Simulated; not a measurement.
# C₃H₉NO: one molecule under many settings

Aim: run C₃H₉NO under a spread of inputs, and see what each costs and gives.

Computed with an electronic-structure code, Gaussian basis. Level: the settings change from run to run.

### Step 1. The geometry

The structure was relaxed beforehand with PBE0-D4 in a triple-zeta def2 set.

14 atoms, charge 0, spin multiplicity 1.

Atoms are counted from 1 here; the program's logs count them from 0.

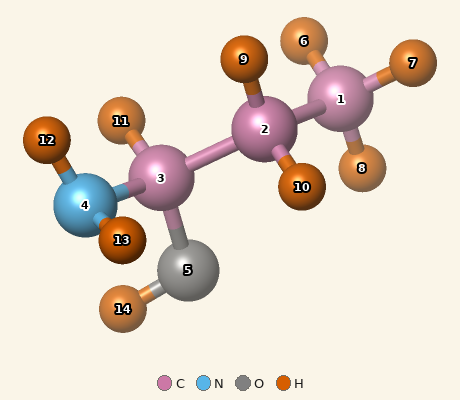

The geometry (carbon pink, nitrogen blue, oxygen grey, hydrogen orange); atoms are numbered from 1 in the order of the file.

### Step 2. r2SCANh/def2-mTZVPP

This run has charge +1, multiplicity 2, coordinates scaled by 1.25.

in.yaml

```yaml
crystal:
  periodic: [false, false, false]
  atoms:
    - {symbol: C, position_ang: [-1.274517, 1.903910, -0.094701]}
    - {symbol: C, position_ang: [-0.013483, 0.705944, 0.663918]}
    - {symbol: C, position_ang: [0.144711, -0.928567, -0.288062]}
    - {symbol: N, position_ang: [1.299702, -2.126495, 0.418086]}
    - {symbol: O, position_ang: [0.669702, -0.530969, -1.919651]}
    - {symbol: H, position_ang: [-2.520793, 1.342726, -0.135593]}
    - {symbol: H, position_ang: [-1.362498, 3.055156, 0.633811]}
    - {symbol: H, position_ang: [-0.922861, 2.229943, -1.370896]}
    - {symbol: H, position_ang: [-0.358009, 0.407312, 1.954626]}
    - {symbol: H, position_ang: [1.228146, 1.285066, 0.702472]}
    - {symbol: H, position_ang: [-1.086572, -1.546145, -0.322283]}
    - {symbol: H, position_ang: [0.797190, -2.715967, 1.417691]}
    - {symbol: H, position_ang: [2.364137, -1.549732, 0.794486]}
    - {symbol: H, position_ang: [1.019021, -1.568805, -2.417653]}
basis:
  gaussian: {orbitals: def2-mTZVPP}
total_charge: 1
magnetization: {spin_polarized: true, initial_magnetization: 1}
hamiltonian: {xc: {name: r2SCANh}}
output: {forces: true}
```

On the command line:

```console
dft run in.yaml --threads 4 --pin off --events-out ev --progress --plain --max-ram 10444MiB
```

What it wrote, shortened:

```text
Functional definition: r2SCANh
  name "r2SCANh"
  cite "Bursch, Neugebauer, Ehlert & Grimme, J. Chem. Phys. 156, 134105 (2022) doi:10.1063/5.0086040"
  cite "Furness, Kaplan, Ning, Perdew & Sun, J. Phys. Chem. Lett. 11, 8208 (2020) doi:10.1021/acs.jpclett.0c02405"
  cite "Furness, Kaplan, Ning, Perdew & Sun, J. Phys. Chem. Lett. 11, 9248 (2020) doi:10.1021/acs.jpclett.0c03077"
  parent r2scan
[...]
1407 factors; integrals over basis functions are off by at most 9.0e-4 eV
[...]
mean field -6771.77708045 eV, -248.8582176313 hartree, gradient 3.8e-5 eV, S^2 0.768142; 4 other end points of the search recorded, 0 dependent functions left out
[...]
reference -6771.77708974 eV, -248.8582179726 hartree; 21, 20 occupied and 129, 130 virtual orbitals, 1407 factors
Total energy: -6771.77708974 eV, -248.8582179726 hartree
Atom 0 at    -1.274517     1.903910    -0.094701 Å, force    -1.322659     0.377957    -1.416397 eV/Å
Atom 1 at    -0.013483     0.705944     0.663918 Å, force     1.600943     0.652991     1.872337 eV/Å
Atom 2 at     0.144711    -0.928567    -0.288062 Å, force    -1.664719    -0.159171    -2.556019 eV/Å
Atom 3 at     1.299702    -2.126495     0.418086 Å, force    -0.468575     3.560007     4.625238 eV/Å
Atom 4 at     0.669702    -0.530969    -1.919651 Å, force     0.331069    -5.610899     2.730110 eV/Å
Atom 5 at    -2.520793     1.342726    -0.135593 Å, force     4.363767     1.740606     0.249316 eV/Å
Atom 6 at    -1.362498     3.055156     0.633811 Å, force     0.688755    -4.071854    -2.069144 eV/Å
Atom 7 at    -0.922861     2.229943    -1.370896 Å, force    -0.998997    -1.289322     4.443464 eV/Å
Atom 8 at    -0.358009     0.407312     1.954626 Å, force     1.042417     0.823866    -4.412592 eV/Å
Atom 9 at     1.228146     1.285066     0.702472 Å, force    -4.204284    -2.001777    -0.306172 eV/Å
Atom 10 at    -1.086572    -1.546145    -0.322283 Å, force     4.329038     1.797145    -0.003945 eV/Å
Atom 11 at     0.797190    -2.715967     1.417691 Å, force     2.025829     2.028020    -3.959971 eV/Å
Atom 12 at     2.364137    -1.549732     0.794486 Å, force    -3.901002    -2.502281    -1.705351 eV/Å
Atom 13 at     1.019021    -1.568805    -2.417653 Å, force    -1.821582     4.654713     2.509126 eV/Å
Dipole moment:     0.302819    -0.787166     0.796110 e Å
```

Run time: 10 s. Hardware: 4 threads of Arm Neoverse V1, shared host.

Largest force 6.249 eV/Å, ⟨S²⟩ 0.768.

### Step 3. LC-wPBE/6-31G

Set apart from the defaults: high accuracy, the search for lower states set to full.

in.yaml

```yaml
crystal:
  periodic: [false, false, false]
  atoms:
    - {symbol: C, position_ang: [-1.019614, 1.523128, -0.075761]}
    - {symbol: C, position_ang: [-0.010787, 0.564755, 0.531134]}
    - {symbol: C, position_ang: [0.115768, -0.742854, -0.230449]}
    - {symbol: N, position_ang: [1.039762, -1.701196, 0.334469]}
    - {symbol: O, position_ang: [0.535761, -0.424775, -1.535721]}
    - {symbol: H, position_ang: [-2.016634, 1.074181, -0.108475]}
    - {symbol: H, position_ang: [-1.089998, 2.444124, 0.507048]}
    - {symbol: H, position_ang: [-0.738289, 1.783954, -1.096717]}
    - {symbol: H, position_ang: [-0.286407, 0.325850, 1.563701]}
    - {symbol: H, position_ang: [0.982517, 1.028052, 0.561978]}
    - {symbol: H, position_ang: [-0.869258, -1.236916, -0.257826]}
    - {symbol: H, position_ang: [0.637752, -2.172774, 1.134153]}
    - {symbol: H, position_ang: [1.891309, -1.239786, 0.635588]}
    - {symbol: H, position_ang: [0.815217, -1.255044, -1.934122]}
basis:
  gaussian: {orbitals: 6-31G}
hamiltonian: {xc: {name: LC-wPBE}}
accuracy: high
scf: {lower_state_search: full}
```

Launched as before.

What it wrote, shortened:

```text
Functional definition: LC-wPBE
  name "LC-wPBE"
  cite "Vydrov & Scuseria, J. Chem. Phys. 125, 234109 (2006) doi:10.1063/1.2409292"
  cite "Heyd & Scuseria, J. Chem. Phys. 120, 7274 (2004) doi:10.1063/1.1668634"
  cite "Ernzerhof & Perdew, J. Chem. Phys. 109, 3313 (1998) doi:10.1063/1.476928"
  cite "Perdew, Burke & Ernzerhof, Phys. Rev. Lett. 77, 3865 (1996) doi:10.1103/PhysRevLett.77.3865"
  parent pbe
[...]
1735 factors; integrals over basis functions are off by at most 3.3e-9 eV
546 factors; integrals over basis functions are off by at most 2.1e-9 eV
[...]
mean field -6788.72581977 eV, -249.4810723131 hartree, gradient 1.6e-8 eV, S^2 0.000000; 0 other end points of the search recorded, 0 dependent functions left out
reference -6788.72581977 eV, -249.4810723131 hartree; 21, 21 occupied and 42, 42 virtual orbitals, 1735 factors
Total energy: -6788.72581977 eV, -249.4810723131 hartree
```

Wall time 2.2 s (4 threads of Arm Neoverse V1, shared host).

### Step 4. r2SCAN/cc-pVDZ

Options: multiplicity 3, restricted open-shell orbitals, rVV10 dispersion, high accuracy.

in.yaml: that of step 3 with these lines changed.

```diff
@@ -18,5 +18,5 @@
 basis:
-  gaussian: {orbitals: 6-31G}
-hamiltonian: {xc: {name: LC-wPBE}}
+  gaussian: {orbitals: cc-pVDZ}
+magnetization: {spin_polarized: false, initial_magnetization: 2}
+hamiltonian: {xc: {name: r2SCAN}, dispersion: rvv10}
 accuracy: high
-scf: {lower_state_search: full}
```

Launched as before.

What it wrote, shortened:

```text
Functional definition: r2SCAN+rVV10
  name "r2SCAN+rVV10"
  cite "Furness, Kaplan, Ning, Perdew & Sun, J. Phys. Chem. Lett. 11, 8208 (2020) doi:10.1021/acs.jpclett.0c02405"
  cite "Furness, Kaplan, Ning, Perdew & Sun, J. Phys. Chem. Lett. 11, 9248 (2020) doi:10.1021/acs.jpclett.0c03077"
  cite "Vydrov & Van Voorhis, J. Chem. Phys. 133, 244103 (2010) doi:10.1063/1.3521275"
  cite "Sabatini, Gorni & de Gironcoli, Phys. Rev. B 87, 041108(R) (2013) doi:10.1103/PhysRevB.87.041108"
  cite "Ning et al., Phys. Rev. B 106, 075422 (2022) doi:10.1103/PhysRevB.106.075422"
  parent "r2scan"
[...]
2855 factors; integrals over basis functions are off by at most 3.5e-9 eV
[...]
mean field -6782.93085592 eV, -249.2681113194 hartree, gradient 2.3e-8 eV, S^2 2.000000; 8 other end points of the search recorded, 0 dependent functions left out
reference -6782.93085820 eV, -249.2681114032 hartree; 22, 20 occupied and 93, 95 virtual orbitals, 2855 factors
Total energy: -6782.93085820 eV, -249.2681114032 hartree
```

It took 51 s on 4 threads of Arm Neoverse V1, shared host; peak memory 0.71 GiB.

### Step 5. CAM-B3LYP/aug-pcseg-2

This run has D3(BJ) dispersion.

in.yaml: that of step 4 with these lines changed.

```diff
@@ -18,5 +18,4 @@
 basis:
-  gaussian: {orbitals: cc-pVDZ}
-magnetization: {spin_polarized: false, initial_magnetization: 2}
-hamiltonian: {xc: {name: r2SCAN}, dispersion: rvv10}
-accuracy: high
+  gaussian: {orbitals: aug-pcseg-2}
+hamiltonian: {xc: {name: CAM-B3LYP}, dispersion: d3bj}
+output: {forces: true}
```

Launched as before.

What it wrote, shortened:

```text
Functional definition: CAM-B3LYP
  name "CAM-B3LYP"
  cite "Yanai, Tew & Handy, Chem. Phys. Lett. 393, 51 (2004) doi:10.1016/j.cplett.2004.06.011"
  cite "Iikura, Tsuneda, Yanai & Hirao, J. Chem. Phys. 115, 3540 (2001) doi:10.1063/1.1383587"
  cite "Becke, Phys. Rev. A 38, 3098 (1988) doi:10.1103/PhysRevA.38.3098"
  cite "Lee, Yang & Parr, Phys. Rev. B 37, 785 (1988) doi:10.1103/PhysRevB.37.785"
  cite "Vosko, Wilk & Nusair, Can. J. Phys. 58, 1200 (1980) doi:10.1139/p80-159"
[...]
  # Exact exchange under (alpha + beta erf(omega r))/r, Becke's under what is left of 1/r.
[...]
1544 factors; their error is unknown
790 factors; integrals over basis functions are off by at most 1.6e-5 eV
[...]
mean field -6794.75997730 eV, -249.7028235120 hartree, gradient 3.2e-5 eV, S^2 0.000000; 0 other end points of the search recorded, 0 dependent functions left out
[...]
Atom 4 at     0.535761    -0.424775    -1.535721 Å, force     0.038872    -0.151795    -0.119434 eV/Å
Atom 5 at    -2.016634     1.074181    -0.108475 Å, force     0.090446     0.042300     0.003390 eV/Å
Atom 6 at    -1.089998     2.444124     0.507048 Å, force     0.009806    -0.092062    -0.054060 eV/Å
Atom 7 at    -0.738289     1.783954    -1.096717 Å, force    -0.029287    -0.019150     0.100268 eV/Å
Atom 8 at    -0.286407     0.325850     1.563701 Å, force     0.023564     0.031666    -0.099483 eV/Å
Atom 9 at     0.982517     1.028052     0.561978 Å, force    -0.099978    -0.043380    -0.002130 eV/Å
Atom 10 at    -0.869258    -1.236916    -0.257826 Å, force     0.129591     0.071794    -0.025260 eV/Å
Atom 11 at     0.637752    -2.172774     1.134153 Å, force     0.035816    -0.011088    -0.070809 eV/Å
Atom 12 at     1.891309    -1.239786     0.635588 Å, force    -0.027078    -0.070185    -0.036162 eV/Å
Atom 13 at     0.815217    -1.255044    -1.934122 Å, force     0.005524     0.105742    -0.048264 eV/Å
Dipole moment:    -0.039918    -0.124517     0.356226 e Å
```

It took 17 s on 4 threads of Arm Neoverse V1, shared host; peak memory 2.7 GiB.

Largest force 0.276 eV/Å, dipole 1.82 D.

### Step 6. PBEsol/ANO-RCC-VTZP

This run has D3(BJ) dispersion.

in.yaml: that of step 5 with these lines changed.

```diff
@@ -18,4 +18,4 @@
 basis:
-  gaussian: {orbitals: aug-pcseg-2}
-hamiltonian: {xc: {name: CAM-B3LYP}, dispersion: d3bj}
+  gaussian: {orbitals: ANO-RCC-VTZP}
+hamiltonian: {xc: {name: PBEsol}, dispersion: d3bj}
 output: {forces: true}
```

The command is unchanged.

What it wrote, shortened:

```text
Functional definition: PBEsol
  name "PBEsol"
  cite "Perdew et al., Phys. Rev. Lett. 100, 136406 (2008) doi:10.1103/PhysRevLett.100.136406"
  cite "Perdew, Burke & Ernzerhof, Phys. Rev. Lett. 77, 3865 (1996) doi:10.1103/PhysRevLett.77.3865"
  parent pbesol
[...]
1617 factors; their error is unknown
[...]
mean field -6766.27813114 eV, -248.6561349712 hartree, gradient 3.2e-5 eV, S^2 0.000000; 0 other end points of the search recorded, 0 dependent functions left out
[...]
reference -6766.27821252 eV, -248.6561379619 hartree; 21, 21 occupied and 255, 255 virtual orbitals, 1617 factors
Total energy: -6766.36994154 eV, -248.6595089414 hartree
Relativity: scalar
Atom 0 at    -1.019614     1.523128    -0.075761 Å, force     0.151711    -0.140404     0.105926 eV/Å
Atom 1 at    -0.010787     0.564755     0.531134 Å, force    -0.174329    -0.006395    -0.211070 eV/Å
[...]
Atom 4 at     0.535761    -0.424775    -1.535721 Å, force    -0.091823     0.617607    -0.044830 eV/Å
Atom 5 at    -2.016634     1.074181    -0.108475 Å, force    -0.269632    -0.122483    -0.010099 eV/Å
Atom 6 at    -1.089998     2.444124     0.507048 Å, force    -0.027493     0.249580     0.146208 eV/Å
Atom 7 at    -0.738289     1.783954    -1.096717 Å, force     0.082792     0.070754    -0.291624 eV/Å
Atom 8 at    -0.286407     0.325850     1.563701 Å, force    -0.067754    -0.079751     0.275356 eV/Å
Atom 9 at     0.982517     1.028052     0.561978 Å, force     0.294391     0.113350     0.001872 eV/Å
Atom 10 at    -0.869258    -1.236916    -0.257826 Å, force    -0.317009    -0.151057     0.015898 eV/Å
Atom 11 at     0.637752    -2.172774     1.134153 Å, force    -0.180903    -0.242730     0.351511 eV/Å
Atom 12 at     1.891309    -1.239786     0.635588 Å, force     0.392733     0.213740     0.135277 eV/Å
Atom 13 at     0.815217    -1.255044    -1.934122 Å, force     0.179651    -0.515103    -0.226599 eV/Å
Dipole moment:    -0.026091    -0.128781     0.337277 e Å
```

It took 7.5 s on 4 threads of Arm Neoverse V1, shared host.

Largest force 0.626 eV/Å, dipole 1.74 D.

(Part 1 of 2 ends here.)
